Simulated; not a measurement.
# Phonon dispersion of Ta

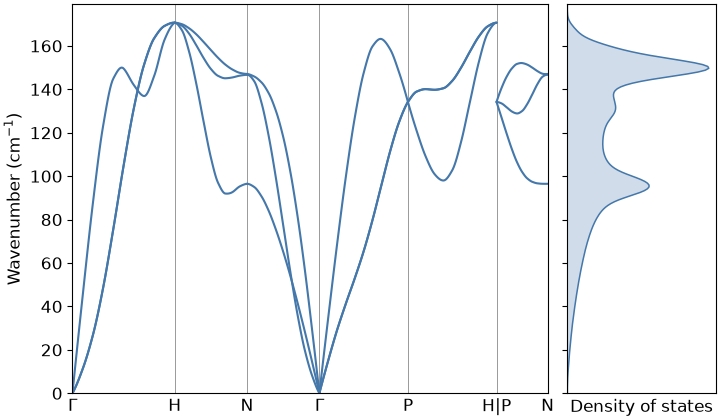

Ta in the cubic space group Im3̄m, a = 3.253 Å. The plot shows phonons computed with LDA by linear response on a 4 × 4 × 4 mesh of wavevectors (a plane-wave cutoff of 420 eV and 24 × 24 × 24 k-points), at the computed lattice constants. The density of states beside it is slightly smoothed.

One atom in the primitive cell leaves just the three acoustic branches. The highest frequency on these lines is 171 cm⁻¹, at H. The density of states peaks near 150 cm⁻¹; half of all modes lie below 123 cm⁻¹. Along Γ–P, for example, the two lowest branches coincide: they are the transverse acoustic pair, which reaches 134 cm⁻¹ at P.

| point | frequencies (cm⁻¹) |
| --- | --- |
| Γ | 0.0 (3×) |
| H | 171 (3×) |
| N | 96.5, 147, 147 |
| P | 134 (3×) |

Measured cost: 10 min on 4 threads of Arm Neoverse N1, shared host (DFPT phonons, LDA, Ta, 1 atom, k-mesh 24×24×24, cutoff 420 eV, q-mesh 4×4×4).
